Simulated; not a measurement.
# AlGa (singlet): PBE, BLYP, r2SCAN, B97M-V, PBE0, B3LYP, wB97M-V, B2PLYP over vertical spin and charge gaps, def2-QZVPP

Aim: run AlGa (singlet) with these functionals over vertical spin and charge gaps, and hold them against the top wave-function level at the same points.

Program: an electronic-structure code, Gaussian basis. Level of theory: def2-QZVPP, all electrons in the functionals, frozen cores in the correlation of double hybrids and RPA. These are calculated values, not measurements.

To be run: PBE, BLYP, r2SCAN, B97M-V, PBE0, B3LYP, wB97M-V, B2PLYP, at charge 0, singlet; charge 0, triplet; charge 1, doublet.

6 further runs of the same task are left out: 6 set aside as unsound or not needed.

## Step 1: The geometry

The geometry is a PBE0/def2-TZVP stationary point (not a proven minimum). No spin-orbit coupling is included. The filled d shell of Ga may be among the frozen orbitals whatever the setting's name suggests; the logs give the count.

2 atoms, charge 0, spin multiplicity 1.

Atoms are counted from 1 here; the program's logs count them from 0.

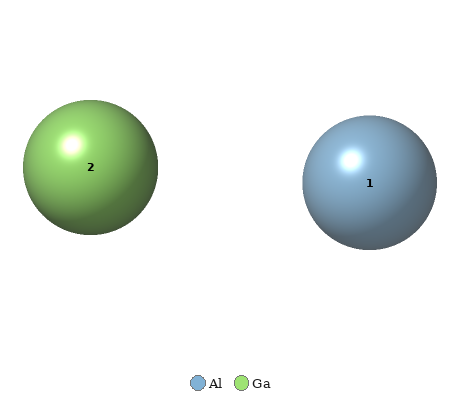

The geometry (aluminium light blue, gallium green); atoms are numbered from 1 in the order of the file.

Coordinates:

```
Al    0.0000    0.0000    0.0000
Ga    0.0000    0.0000    3.0185
```

No dispersion term is added; B97M-V, wB97M-V hold VV10 nonlocal correlation. B3LYP takes the VWN-RPA correlation.

The geometry shown and the zero of energy belong to the point charge 0, singlet. The yardstick, RCCSD(T), and other wave-function levels (R restricted, U unrestricted, valence and pair active spaces) come from earlier runs.

## Step 2: PBE, charge 0, singlet

Contents of in.yaml:

```yaml
crystal:
  periodic: [false, false, false]
  atoms:
    - {symbol: Al, position_ang: [0.000000, 0.000000, 0.000000]}
    - {symbol: Ga, position_ang: [0.000000, 0.000000, 3.018500]}
basis:
  gaussian: {orbitals: "def2-QZVPP.json"}
magnetization: {spin_polarized: true, initial_magnetization: 0}
hamiltonian: {xc: {name: PBE}}
output: {orbitals: {seedname: orbitals}}
```

Started as:

```sh
$ dft run in.yaml --threads 1 --pin off --events-out ev --progress --plain --max-ram 2393MiB
```

What it wrote:

```text
Functional definition: PBE
  name "PBE"
  cite "Perdew, Burke & Ernzerhof, Phys. Rev. Lett. 77, 3865 (1996) doi:10.1103/PhysRevLett.77.3865"
  parent pbe
  parameter kappa = 0.804
  parameter beta = 0.06672455060314922
  exchange = pbe_x(kappa = kappa, mu = beta*pi^2/3)
  correlation = pbe_c(beta = beta)
855 factors; their error is unknown
mean field evaluation 1: about -58962.1603 eV, gradient 1.6e1 eV
mean field evaluation 2: about -58961.0088 eV, gradient 2.6e1 eV
mean field evaluation 4: about -58961.9727 eV, gradient 4.8e0 eV
mean field evaluation 8: about -58961.9753 eV, gradient 4.9e0 eV
mean field evaluation 16: about -58962.7928 eV, gradient 8.3e-1 eV
mean field evaluation 32: about -58961.9690 eV, gradient 4.9e0 eV
mean field evaluation 64: about -58962.7769 eV, gradient 3.4e0 eV
mean field evaluation 96: about -58962.9086 eV, gradient 1.0e-6 eV
mean field evaluation 128: about -58962.6129 eV, gradient 3.3e-1 eV
mean field evaluation 160: about -58962.2832 eV, gradient 3.0e0 eV
mean field evaluation 192: about -58962.9059 eV, gradient 4.4e-1 eV
mean field -58962.96107345 eV, -2166.8488529190 hartree, gradient 5.2e-6 eV, S^2 0.967473; 19 other end points of the search recorded, 0 dependent functions left out
reference -58962.96110991 eV, -2166.8488542586 hartree; 22, 22 occupied and 137, 137 virtual orbitals, 855 factors
Total energy: -58962.96110991 eV, -2166.8488542586 hartree
```

Wall time 79 s (1 thread of Arm Neoverse N1, shared host); peak memory 0.36 GiB.

From the report: ⟨S²⟩ of the determinant 0.967 (pure singlet: 0.00). The determinant is far from a pure spin state, so its energy mixes those of several spin states (harmless only where they are near-degenerate, as at dissociation).

## Step 3: PBE, charge 0, triplet

Changes to in.yaml since step 2:

```diff
@@ -7,3 +7,3 @@
   gaussian: {orbitals: "def2-QZVPP.json"}
-magnetization: {spin_polarized: true, initial_magnetization: 0}
+magnetization: {spin_polarized: true, initial_magnetization: 2}
 hamiltonian: {xc: {name: PBE}}
```

The command is unchanged.

What it wrote:

```text
Functional definition: PBE
  name "PBE"
  cite "Perdew, Burke & Ernzerhof, Phys. Rev. Lett. 77, 3865 (1996) doi:10.1103/PhysRevLett.77.3865"
  parent pbe
  parameter kappa = 0.804
  parameter beta = 0.06672455060314922
  exchange = pbe_x(kappa = kappa, mu = beta*pi^2/3)
  correlation = pbe_c(beta = beta)
855 factors; their error is unknown
mean field evaluation 1: about -58962.5783 eV, gradient 1.7e1 eV
mean field evaluation 2: about -58962.0239 eV, gradient 2.7e1 eV
mean field evaluation 4: about -58963.0231 eV, gradient 1.7e0 eV
mean field evaluation 8: about -58963.0608 eV, gradient 2.1e-2 eV
mean field evaluation 16: about -58963.0608 eV, gradient 2.2e-5 eV
mean field evaluation 32: about -58963.0608 eV, gradient 1.3e-4 eV
mean field evaluation 64: about -58962.9801 eV, gradient 7.7e-1 eV
mean field -58963.06076702 eV, -2166.8525165900 hartree, gradient 5.0e-6 eV, S^2 2.004562; 6 other end points of the search recorded, 0 dependent functions left out
reference -58963.06080736 eV, -2166.8525180724 hartree; 23, 21 occupied and 136, 138 virtual orbitals, 855 factors
Total energy: -58963.06080736 eV, -2166.8525180724 hartree
```

Wall time 25 s (1 thread of Arm Neoverse N1, shared host); peak memory 0.33 GiB.

From the report: ⟨S²⟩ of the determinant 2.005 (pure triplet: 2.00).

From charge 0, singlet: -9.6 kJ/mol.

## Step 4: PBE, charge 1, doublet

Changes to in.yaml since step 3:

```diff
@@ -7,3 +7,4 @@
   gaussian: {orbitals: "def2-QZVPP.json"}
-magnetization: {spin_polarized: true, initial_magnetization: 2}
+total_charge: 1
+magnetization: {spin_polarized: true, initial_magnetization: 1}
 hamiltonian: {xc: {name: PBE}}
```

Launched as before.

What it wrote:

```text
Functional definition: PBE
  name "PBE"
  cite "Perdew, Burke & Ernzerhof, Phys. Rev. Lett. 77, 3865 (1996) doi:10.1103/PhysRevLett.77.3865"
  parent pbe
  parameter kappa = 0.804
  parameter beta = 0.06672455060314922
  exchange = pbe_x(kappa = kappa, mu = beta*pi^2/3)
  correlation = pbe_c(beta = beta)
855 factors; their error is unknown
mean field evaluation 1: about -58956.5937 eV, gradient 1.2e1 eV
mean field evaluation 2: about -58956.6655 eV, gradient 1.5e1 eV
mean field evaluation 4: about -58957.1098 eV, gradient 9.1e-1 eV
mean field evaluation 8: about -58957.1045 eV, gradient 7.7e-2 eV
mean field evaluation 16: about -58957.1045 eV, gradient 4.0e-5 eV
mean field evaluation 32: about -58956.6829 eV, gradient 4.7e-1 eV
mean field -58957.10453435 eV, -2166.6336290767 hartree, gradient 8.3e-6 eV, S^2 0.756447; 4 other end points of the search recorded, 0 dependent functions left out
reference -58957.10457994 eV, -2166.6336307519 hartree; 22, 21 occupied and 137, 138 virtual orbitals, 855 factors
Total energy: -58957.10457994 eV, -2166.6336307519 hartree
```

It took 18 s on 1 thread of Arm Neoverse N1, shared host; peak memory 0.3 GiB.

From the report: ⟨S²⟩ of the determinant 0.756 (pure doublet: 0.75).

From charge 0, singlet: +565.1 kJ/mol.

## Step 5: BLYP, charge 0, singlet

Contents of in.yaml:

```yaml
crystal:
  periodic: [false, false, false]
  atoms:
    - {symbol: Al, position_ang: [0.000000, 0.000000, 0.000000]}
    - {symbol: Ga, position_ang: [0.000000, 0.000000, 3.018500]}
basis:
  gaussian: {orbitals: "def2-QZVPP.json"}
magnetization: {spin_polarized: true, initial_magnetization: 0}
hamiltonian: {xc: {name: BLYP}}
```

Same command.

What it wrote (excerpt; [...] marks lines left out):

```text
Functional definition: BLYP
  name "BLYP"
  cite "Becke, Phys. Rev. A 38, 3098 (1988) doi:10.1103/PhysRevA.38.3098"
  cite "Lee, Yang & Parr, Phys. Rev. B 37, 785 (1988) doi:10.1103/PhysRevB.37.785"
[...]
855 factors; their error is unknown
[...]
mean field -58976.96706948 eV, -2167.3635637795 hartree, gradient 9.8e-6 eV, S^2 0.951811; 21 other end points of the search recorded, 0 dependent functions left out
reference -58976.96731736 eV, -2167.3635728886 hartree; 22, 22 occupied and 137, 137 virtual orbitals, 855 factors
Total energy: -58976.96731736 eV, -2167.3635728886 hartree
```

It took 85 s on 1 thread of Arm Neoverse N1, shared host; peak memory 0.35 GiB.

From the report: ⟨S²⟩ of the determinant 0.952 (pure singlet: 0.00). The determinant is far from a pure spin state, so its energy mixes those of several spin states (harmless only where they are near-degenerate, as at dissociation).

## Step 6: BLYP, charge 0, triplet

Changes to in.yaml since step 5:

```diff
@@ -7,3 +7,3 @@
   gaussian: {orbitals: "def2-QZVPP.json"}
-magnetization: {spin_polarized: true, initial_magnetization: 0}
+magnetization: {spin_polarized: true, initial_magnetization: 2}
 hamiltonian: {xc: {name: BLYP}}
```

Same command.

What it wrote (excerpt; [...] marks lines left out):

```text
Functional definition: BLYP
  name "BLYP"
  cite "Becke, Phys. Rev. A 38, 3098 (1988) doi:10.1103/PhysRevA.38.3098"
  cite "Lee, Yang & Parr, Phys. Rev. B 37, 785 (1988) doi:10.1103/PhysRevB.37.785"
[...]
855 factors; their error is unknown
[...]
mean field -58977.02010888 eV, -2167.3655129415 hartree, gradient 9.4e-6 eV, S^2 2.003066; 6 other end points of the search recorded, 0 dependent functions left out
reference -58977.02035793 eV, -2167.3655220937 hartree; 23, 21 occupied and 136, 138 virtual orbitals, 855 factors
Total energy: -58977.02035793 eV, -2167.3655220937 hartree
```

Wall time 25 s (1 thread of Arm Neoverse N1, shared host); peak memory 0.33 GiB.

From the report: ⟨S²⟩ of the determinant 2.003 (pure triplet: 2.00).

From charge 0, singlet: -5.1 kJ/mol.

## Step 7: BLYP, charge 1, doublet

Changes to in.yaml since step 6:

```diff
@@ -7,3 +7,4 @@
   gaussian: {orbitals: "def2-QZVPP.json"}
-magnetization: {spin_polarized: true, initial_magnetization: 2}
+total_charge: 1
+magnetization: {spin_polarized: true, initial_magnetization: 1}
 hamiltonian: {xc: {name: BLYP}}
```

Launched as before.

What it wrote:

```text
Functional definition: BLYP
  name "BLYP"
  cite "Becke, Phys. Rev. A 38, 3098 (1988) doi:10.1103/PhysRevA.38.3098"
  cite "Lee, Yang & Parr, Phys. Rev. B 37, 785 (1988) doi:10.1103/PhysRevB.37.785"
  parameter beta = 0.0042
  parameter a = 0.04918
  parameter b = 0.132
  parameter c = 0.2533
  parameter d = 0.349
  exchange = b88_x(beta = beta)
  correlation = lyp_c(a = a, b = b, c = c, d = d)
855 factors; their error is unknown
mean field evaluation 1: about -58970.7130 eV, gradient 1.3e1 eV
mean field evaluation 2: about -58970.7557 eV, gradient 1.7e1 eV
mean field evaluation 4: about -58971.3027 eV, gradient 8.8e-1 eV
mean field evaluation 8: about -58971.2973 eV, gradient 7.7e-2 eV
mean field evaluation 16: about -58971.2973 eV, gradient 3.2e-5 eV
mean field evaluation 32: about -58971.0795 eV, gradient 9.9e-1 eV
mean field -58971.29727441 eV, -2167.1552026534 hartree, gradient 5.1e-6 eV, S^2 0.754391; 4 other end points of the search recorded, 0 dependent functions left out
reference -58971.29755774 eV, -2167.1552130657 hartree; 22, 21 occupied and 137, 138 virtual orbitals, 855 factors
Total energy: -58971.29755774 eV, -2167.1552130657 hartree
```

Run time: 21 s. Hardware: 1 thread of Arm Neoverse N1, shared host; peak memory 0.29 GiB.

From the report: ⟨S²⟩ of the determinant 0.754 (pure doublet: 0.75).

From charge 0, singlet: +547.0 kJ/mol.

## Step 8: r2SCAN, charge 0, singlet

Contents of in.yaml:

```yaml
crystal:
  periodic: [false, false, false]
  atoms:
    - {symbol: Al, position_ang: [0.000000, 0.000000, 0.000000]}
    - {symbol: Ga, position_ang: [0.000000, 0.000000, 3.018500]}
basis:
  gaussian: {orbitals: "def2-QZVPP.json"}
magnetization: {spin_polarized: true, initial_magnetization: 0}
hamiltonian: {xc: {name: r2SCAN}}
```

The command is unchanged.

What it wrote (excerpt; [...] marks lines left out):

```text
Functional definition: r2SCAN
  name "r2SCAN"
  cite "Furness, Kaplan, Ning, Perdew & Sun, J. Phys. Chem. Lett. 11, 8208 (2020) doi:10.1021/acs.jpclett.0c02405"
  cite "Furness, Kaplan, Ning, Perdew & Sun, J. Phys. Chem. Lett. 11, 9248 (2020) doi:10.1021/acs.jpclett.0c03077"
  parent r2scan
[...]
855 factors; their error is unknown
[...]
mean field -58973.16199522 eV, -2167.2237298794 hartree, gradient 2.7e-6 eV, S^2 1.022239; 18 other end points of the search recorded, 0 dependent functions left out
reference -58973.16201940 eV, -2167.2237307681 hartree; 22, 22 occupied and 137, 137 virtual orbitals, 855 factors
Total energy: -58973.16201940 eV, -2167.2237307681 hartree
```

It took 3.6 min on 1 thread of Arm Neoverse N1, shared host; peak memory 0.41 GiB.

From the report: ⟨S²⟩ of the determinant 1.022 (pure singlet: 0.00). The determinant is far from a pure spin state, so its energy mixes those of several spin states (harmless only where they are near-degenerate, as at dissociation).

## Step 9: r2SCAN, charge 0, triplet

Changes to in.yaml since step 8:

```diff
@@ -7,3 +7,3 @@
   gaussian: {orbitals: "def2-QZVPP.json"}
-magnetization: {spin_polarized: true, initial_magnetization: 0}
+magnetization: {spin_polarized: true, initial_magnetization: 2}
 hamiltonian: {xc: {name: r2SCAN}}
```

The command is unchanged.

What it wrote (excerpt; [...] marks lines left out):

```text
Functional definition: r2SCAN
  name "r2SCAN"
  cite "Furness, Kaplan, Ning, Perdew & Sun, J. Phys. Chem. Lett. 11, 8208 (2020) doi:10.1021/acs.jpclett.0c02405"
  cite "Furness, Kaplan, Ning, Perdew & Sun, J. Phys. Chem. Lett. 11, 9248 (2020) doi:10.1021/acs.jpclett.0c03077"
  parent r2scan
[...]
855 factors; their error is unknown
[...]
mean field -58973.21651284 eV, -2167.2257333650 hartree, gradient 6.8e-6 eV, S^2 2.014277; 9 other end points of the search recorded, 0 dependent functions left out
reference -58973.21653587 eV, -2167.2257342114 hartree; 23, 21 occupied and 136, 138 virtual orbitals, 855 factors
Total energy: -58973.21653587 eV, -2167.2257342114 hartree
```

Run time: 63 s. Hardware: 1 thread of Arm Neoverse N1, shared host; peak memory 0.38 GiB.

From the report: ⟨S²⟩ of the determinant 2.014 (pure triplet: 2.00).

From charge 0, singlet: -5.3 kJ/mol.

## Step 10: r2SCAN, charge 1, doublet

Changes to in.yaml since step 9:

```diff
@@ -7,3 +7,4 @@
   gaussian: {orbitals: "def2-QZVPP.json"}
-magnetization: {spin_polarized: true, initial_magnetization: 2}
+total_charge: 1
+magnetization: {spin_polarized: true, initial_magnetization: 1}
 hamiltonian: {xc: {name: r2SCAN}}
```

The command is unchanged.

What it wrote (excerpt; [...] marks lines left out):

```text
Functional definition: r2SCAN
  name "r2SCAN"
  cite "Furness, Kaplan, Ning, Perdew & Sun, J. Phys. Chem. Lett. 11, 8208 (2020) doi:10.1021/acs.jpclett.0c02405"
  cite "Furness, Kaplan, Ning, Perdew & Sun, J. Phys. Chem. Lett. 11, 9248 (2020) doi:10.1021/acs.jpclett.0c03077"
  parent r2scan
[...]
855 factors; their error is unknown
[...]
mean field -58967.16587423 eV, -2167.0033764975 hartree, gradient 2.6e-5 eV, S^2 0.770390; 4 other end points of the search recorded, 0 dependent functions left out
reference -58967.16589367 eV, -2167.0033772120 hartree; 22, 21 occupied and 137, 138 virtual orbitals, 855 factors
Total energy: -58967.16589367 eV, -2167.0033772120 hartree
```

It took 42 s on 1 thread of Arm Neoverse N1, shared host; peak memory 0.34 GiB.

From the report: ⟨S²⟩ of the determinant 0.770 (pure doublet: 0.75).

From charge 0, singlet: +578.5 kJ/mol.

## Step 11: B97M-V, charge 0, singlet

Contents of in.yaml:

```yaml
crystal:
  periodic: [false, false, false]
  atoms:
    - {symbol: Al, position_ang: [0.000000, 0.000000, 0.000000]}
    - {symbol: Ga, position_ang: [0.000000, 0.000000, 3.018500]}
basis:
  gaussian: {orbitals: "def2-QZVPP.json"}
magnetization: {spin_polarized: true, initial_magnetization: 0}
hamiltonian: {xc: {name: B97M-V}}
```

Same command.

What it wrote (excerpt; [...] marks lines left out):

```text
Functional definition: B97M-V
  name "B97M-V"
  cite "Mardirossian & Head-Gordon, J. Chem. Phys. 142, 074111 (2015) doi:10.1063/1.4907719"
  cite "Becke, J. Chem. Phys. 107, 8554 (1997) doi:10.1063/1.475007"
  cite "Vydrov & Van Voorhis, J. Chem. Phys. 133, 244103 (2010) doi:10.1063/1.3521275"
  # Of w^i u^j: cxij and so on, Table III.
[...]
  gx(w, u) = cx00 + cx01*u + cx02*u^2 + (cx10 + cx11*u)*w
  gss(w, u) = css00 + css02*u^2 + css10*w + (css32*w^3 + css42*w^4)*u^2
  gos(w, u) = cos00 + cos01*u + cos03*u^3 + cos10*w + cos32*w^3*u^2
[...]
      + integral(e_c_pw_mod_opposite_spin*gos(b97_w_opposite, b97_u_opposite)) + vv10(b, c)
855 factors; their error is unknown
[...]
mean field -58962.43112828 eV, -2166.8293777929 hartree, gradient 8.9e-6 eV, S^2 0.922521; 20 other end points of the search recorded, 0 dependent functions left out
reference -58962.43118071 eV, -2166.8293797198 hartree; 22, 22 occupied and 137, 137 virtual orbitals, 855 factors
Total energy: -58962.43118071 eV, -2166.8293797198 hartree
```

It took 5 min on 1 thread of Arm Neoverse N1, shared host; peak memory 0.48 GiB.

From the report: ⟨S²⟩ of the determinant 0.923 (pure singlet: 0.00). The determinant is far from a pure spin state, so its energy mixes those of several spin states (harmless only where they are near-degenerate, as at dissociation).

## Step 12: B97M-V, charge 0, triplet

Changes to in.yaml since step 11:

```diff
@@ -7,3 +7,3 @@
   gaussian: {orbitals: "def2-QZVPP.json"}
-magnetization: {spin_polarized: true, initial_magnetization: 0}
+magnetization: {spin_polarized: true, initial_magnetization: 2}
 hamiltonian: {xc: {name: B97M-V}}
```

Launched as before.

What it wrote (excerpt; [...] marks lines left out):

```text
Functional definition: B97M-V
  name "B97M-V"
  cite "Mardirossian & Head-Gordon, J. Chem. Phys. 142, 074111 (2015) doi:10.1063/1.4907719"
  cite "Becke, J. Chem. Phys. 107, 8554 (1997) doi:10.1063/1.475007"
  cite "Vydrov & Van Voorhis, J. Chem. Phys. 133, 244103 (2010) doi:10.1063/1.3521275"
  # Of w^i u^j: cxij and so on, Table III.
[...]
  gx(w, u) = cx00 + cx01*u + cx02*u^2 + (cx10 + cx11*u)*w
  gss(w, u) = css00 + css02*u^2 + css10*w + (css32*w^3 + css42*w^4)*u^2
  gos(w, u) = cos00 + cos01*u + cos03*u^3 + cos10*w + cos32*w^3*u^2
[...]
      + integral(e_c_pw_mod_opposite_spin*gos(b97_w_opposite, b97_u_opposite)) + vv10(b, c)
855 factors; their error is unknown
[...]
mean field -58962.50936344 eV, -2166.8322528823 hartree, gradient 4.2e-6 eV, S^2 2.005166; 6 other end points of the search recorded, 0 dependent functions left out
reference -58962.50942052 eV, -2166.8322549800 hartree; 23, 21 occupied and 136, 138 virtual orbitals, 855 factors
Total energy: -58962.50942052 eV, -2166.8322549800 hartree
```

Run time: 86 s. Hardware: 1 thread of Arm Neoverse N1, shared host; peak memory 0.44 GiB.

From the report: ⟨S²⟩ of the determinant 2.005 (pure triplet: 2.00).

From charge 0, singlet: -7.5 kJ/mol.

## Step 13: B97M-V, charge 1, doublet

Changes to in.yaml since step 12:

```diff
@@ -7,3 +7,4 @@
   gaussian: {orbitals: "def2-QZVPP.json"}
-magnetization: {spin_polarized: true, initial_magnetization: 2}
+total_charge: 1
+magnetization: {spin_polarized: true, initial_magnetization: 1}
 hamiltonian: {xc: {name: B97M-V}}
```

Same command.

What it wrote (excerpt; [...] marks lines left out):

```text
Functional definition: B97M-V
  name "B97M-V"
  cite "Mardirossian & Head-Gordon, J. Chem. Phys. 142, 074111 (2015) doi:10.1063/1.4907719"
  cite "Becke, J. Chem. Phys. 107, 8554 (1997) doi:10.1063/1.475007"
  cite "Vydrov & Van Voorhis, J. Chem. Phys. 133, 244103 (2010) doi:10.1063/1.3521275"
  # Of w^i u^j: cxij and so on, Table III.
[...]
  gx(w, u) = cx00 + cx01*u + cx02*u^2 + (cx10 + cx11*u)*w
  gss(w, u) = css00 + css02*u^2 + css10*w + (css32*w^3 + css42*w^4)*u^2
  gos(w, u) = cos00 + cos01*u + cos03*u^3 + cos10*w + cos32*w^3*u^2
[...]
      + integral(e_c_pw_mod_opposite_spin*gos(b97_w_opposite, b97_u_opposite)) + vv10(b, c)
855 factors; their error is unknown
[...]
mean field -58956.65917889 eV, -2166.6172625652 hartree, gradient 2.0e-5 eV, S^2 0.756986; 4 other end points of the search recorded, 0 dependent functions left out
reference -58956.65924425 eV, -2166.6172649673 hartree; 22, 21 occupied and 137, 138 virtual orbitals, 855 factors
Total energy: -58956.65924425 eV, -2166.6172649673 hartree
```

Run time: 63 s. Hardware: 1 thread of Arm Neoverse N1, shared host; peak memory 0.4 GiB.

From the report: ⟨S²⟩ of the determinant 0.757 (pure doublet: 0.75).

From charge 0, singlet: +556.9 kJ/mol.

## Step 14: PBE0, charge 0, singlet

Contents of in.yaml:

```yaml
crystal:
  periodic: [false, false, false]
  atoms:
    - {symbol: Al, position_ang: [0.000000, 0.000000, 0.000000]}
    - {symbol: Ga, position_ang: [0.000000, 0.000000, 3.018500]}
basis:
  gaussian: {orbitals: "def2-QZVPP.json"}
magnetization: {spin_polarized: true, initial_magnetization: 0}
hamiltonian: {xc: {name: PBE0}}
output: {orbitals: {seedname: orbitals}}
```

The command is unchanged.

What it wrote (excerpt; [...] marks lines left out):

```text
Functional definition: PBE0
  name "PBE0"
  cite "Adamo & Barone, J. Chem. Phys. 110, 6158 (1999) doi:10.1063/1.478522"
  cite "Perdew, Burke & Ernzerhof, Phys. Rev. Lett. 77, 3865 (1996) doi:10.1103/PhysRevLett.77.3865"
  parent pbe
[...]
977 factors; their error is unknown
[...]
mean field -58964.35187540 eV, -2166.8999639478 hartree, gradient 4.9e-6 eV, S^2 0.963441; 20 other end points of the search recorded, 0 dependent functions left out
reference -58964.35190299 eV, -2166.8999649618 hartree; 22, 22 occupied and 137, 137 virtual orbitals, 977 factors
Total energy: -58964.35190299 eV, -2166.8999649618 hartree
```

It took 2.3 min on 1 thread of Arm Neoverse N1, shared host; peak memory 0.55 GiB.

From the report: ⟨S²⟩ of the determinant 0.963 (pure singlet: 0.00). The determinant is far from a pure spin state, so its energy mixes those of several spin states (harmless only where they are near-degenerate, as at dissociation).

(Part 1 of 2 ends here.)
